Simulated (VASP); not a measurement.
# How biaxial strain in the (111) plane changes Ge, part 2 of 2

How do the elastic response and the band edges of Ge follow biaxial strain in the (111) plane?

VASP 6.6.1, plane waves and PAW; the level of theory is named at each step.

So far. Step 5 (Band edges, r2SCAN with spin-orbit coupling): The run ends at a pressure of 1.38 GPa, with forces up to 0.0097 eV/Å.

## 6. The whole series

LASPH is off in runs at PBEsol and on in runs at TB-mBJ and r2SCAN.

The other members went through these steps as far as the tables show, with the same cutoff and, step by step, the same mesh; 34 runs are not shown. The session took 6.3 core hours (wall time by ranks) on a shared machine.

```tsv
in-plane strain (%)	strain along the normal (%)	in-plane stress, tension positive (GPa)	energy above the unstrained row (meV/atom)
-2.000	0.713	-3.550	10.734
-1.500	0.527	-2.617	6.099
-1.000	0.336	-1.674	2.837
-0.500	0.190	-0.808	0.820
0	-0.017	0.024	0.000
0.500	-0.225	0.781	0.289
1.000	-0.450	1.485	1.669
1.500	-0.646	2.195	4.001
2.000	-0.824	2.903	7.407
```

Slopes at zero strain, from cubics through all rows: strain ratio -0.401, stress over strain 158 GPa.

Band edges at TB-mBJ with spin-orbit coupling, counted from the valence-band top at Γ, spin-orbit pairs averaged, with one row partly withheld:

```tsv
in-plane strain (%)	gap (eV)	conduction band at Γ (eV)	Δ or X valley along z (eV)	Δ or X valley along x (eV)	L valley along [111] (eV)	L valley along [-111] (eV)	second valence level below the top (eV)	third valence level below the top (eV)
-2.000	0.507	0.777	0.762	0.762	0.915	0.507	0.122	0.446
-1.500	0.540	0.758	0.814	0.814	0.839	0.540	0.101	0.384
-1.000	0.568	0.726	0.860	0.860	0.763	0.568	0.074	0.337
-0.500	0.589	0.678	0.899	0.899	?	0.589	0.043	0.303
0	0.614	0.632	0.938	0.938	0.614	0.616	0.000	0.274
0.500	0.486	0.527	0.920	0.920	0.486	0.590	0.053	0.306
1.000	0.363	0.420	0.900	0.900	0.363	0.565	0.101	0.340
1.500	0.245	0.309	0.878	0.878	0.245	0.537	0.146	0.375
2.000	0.131	0.195	0.855	0.855	0.131	0.508	0.187	0.409
```

Conduction masses, in electron masses:

```tsv
in-plane strain (%)	L [111] mass, longitudinal	L [111] mass, transverse along [1-10]
-2.000	1.803	0.098
-1.500	1.784	0.096
-1.000	1.759	0.095
-0.500	1.750	0.093
0	1.723	0.092
0.500	1.713	0.090
1.000	1.692	0.089
1.500	1.677	0.088
2.000	1.641	0.086
```

Band edges at r2SCAN with spin-orbit coupling, counted from the valence-band top at Γ, spin-orbit pairs averaged:

```tsv
in-plane strain (%)	gap (eV)	conduction band at Γ (eV)	Δ or X valley along z (eV)	Δ or X valley along x (eV)	L valley along [111] (eV)	L valley along [-111] (eV)	second valence level below the top (eV)	third valence level below the top (eV)
-2.000	0.234	0.426	0.510	0.510	0.666	0.234	0.124	0.455
-1.500	0.264	0.401	0.562	0.562	0.580	0.264	0.102	0.394
-1.000	0.289	0.364	0.605	0.605	0.495	0.289	0.074	0.349
-0.500	0.307	0.312	0.643	0.643	0.413	0.307	0.042	0.316
0	0.262	0.262	0.678	0.678	0.329	0.331	0.000	0.288
0.500	0.155	0.155	0.658	0.658	0.194	0.304	0.053	0.319
```

Conduction masses, in electron masses:

```tsv
in-plane strain (%)	L [111] mass, longitudinal	L [111] mass, transverse along [1-10]
-2.000	1.759	0.086
-1.500	1.746	0.084
-1.000	1.692	0.082
-0.500	1.699	0.081
0	1.667	0.079
0.500	1.655	0.077
```

## 7. Fit and prediction

The quantity to fit is the splitting of the L valleys ([111] less [-111]) at TB-mBJ with spin-orbit coupling: 0.408, 0.299, 0.195, -0.002, -0.105, -0.202, -0.292, -0.377 eV in the rows shown.

A least-squares parabola through the 8 rows shown, with d the strain along the axis less the strain across it, in %: E = 0.003225 d² + 0.1423 d − 0.001455 (eV), r.m.s. residual 0.0011 eV.

For the withheld row, d = 0.6896, the fit gives 0.0982 eV.

## 8. Prediction against calculation

The calculation gives 0.1005 eV, so the prediction is 0.0023 eV too low, more than twice the residual of the fit.

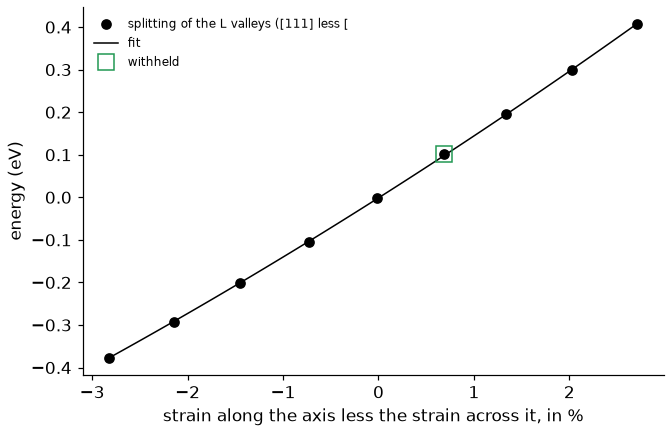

The rows, the fit and the withheld row.

The splitting is Ξu times 8/9 of d, with d as a fraction, so the linear term gives Ξu = 16.0 eV.

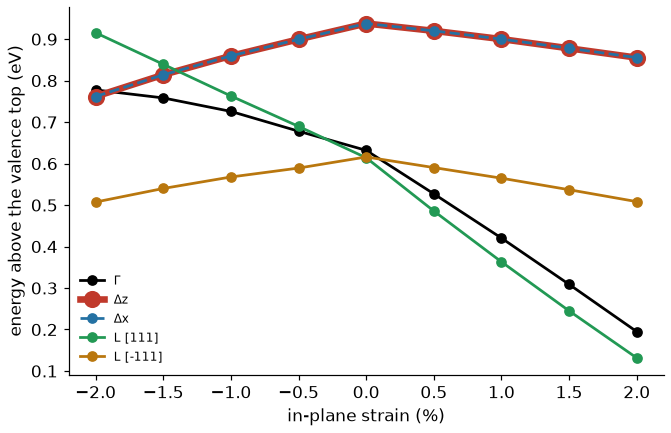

Conduction valleys at TB-mBJ with spin-orbit coupling.

## 9. Summary of results

```
ratio of normal to in-plane strain                          : -0.401
biaxial modulus                                             : 158 GPa
gap of the unstrained cell, TB-mBJ with spin-orbit coupling : 0.61 eV
gap of the unstrained cell, r2SCAN with spin-orbit coupling : 0.26 eV
shear deformation potential Ξu of the L valleys             : 16.0 eV
error of the predicted row                                  : -2.3 meV
```

**Reading.** As a check, the curvature of the energy gives 157 GPa for the same modulus (energy per volume = M × strain²), 1 % from the slope of the stress. The energy also has a linear term worth 0.18 GPa that the stress column lacks, a mark of the finite basis. At TB-mBJ with spin-orbit coupling the lowest conduction valley is L throughout, and the gap runs between 0.13 and 0.61 eV. At zero strain Γ and L lie only 18 meV apart here, so their order is sensitive to the level and the lattice constant. At r2SCAN with spin-orbit coupling the lowest conduction valley is in turn L, Γ from the first row to the last, and the gap runs between 0.16 and 0.31 eV. At zero strain this level puts Γ lowest, whereas real Ge has its minimum at L, so crossings are misplaced. At zero strain Γ and L lie only 67 meV apart here, so their order is sensitive to the level and the lattice constant. At r2SCAN with spin-orbit coupling the gap falls under 0.05 eV in some or all rows, where bands may have changed order, so 3 rows at and beyond those points are left out of its table. The gap at PBEsol is under 0.05 eV in some or all rows and is left out; the elastic columns come from such cells and can be uneven. Hole masses are left out throughout, since the top bands are degenerate or cross in many series; of conduction masses, those of the Γ, L and (for Si and Ge under (001) strain) Δ valleys are kept where they change by under an eighth between rows. A measured gap of unstrained Ge is 0.74 eV (arxiv:cond-mat/0503738, indirect gap, 4.2 K); the static gaps here belong to the lattice relaxed at PBEsol. TB-mBJ is a potential fitted for gaps; it has no energy functional, so its total energies and forces mean nothing, and its bands tend to come out too narrow. r2SCAN opens gaps somewhat over GGA but leaves them below measured values as a rule. Δ or X levels are the lowest on their line, refined by a parabola unless they lie at X; the gap is read from all points sampled and can differ from the lowest valley by some meV, or by tens of meV where strain moves the valence top off Γ. Temperature, zero-point motion and excitons are left out.

Measured cost of this study's runs, whether or not they are used above (VASP, Ge, 2 atoms, cutoff 470 eV), on shared hosts:

| run | level | k-mesh | hardware | runs | wall time |
| --- | --- | --- | --- | --- | --- |
| cell relaxation | PBEsol | 9×9×9 | 8 MPI ranks of AMD EPYC 7R43 (Zen 3) | 1 | 12 s |
| relaxation of atoms | PBEsol | 9×9×9 | 2 MPI ranks of AMD EPYC 7R43 (Zen 3) | 19 | 21 to 70 s each |
| SCF and bands | TB-mBJ, spin-orbit | 7×7×7 | 2 MPI ranks of AMD EPYC 7R43 (Zen 3) | 9 | 4.4 to 7.4 min each |
| SCF and bands | r2SCAN, spin-orbit | 7×7×7 | 2 MPI ranks of AMD EPYC 7R43 (Zen 3) | 9 | 12 to 16 min each |

[Lines on the potential files, build, host, timing and source positions are cut from VASP's logs without a mark.]

[Logs are printed without paths, hosts, clocks, repeated set-up lines and the standing remarks that a program may print on its own settings, such as how far it seeks lower states.]

[Hosts, paths, dates, database ids (printed as entryN), source tags and the programs' standing remarks are cut or masked in the printed files.]

[In band tables of VASP the shares of atoms and orbitals are scaled to a sum of 1 inside the atoms' spheres.]
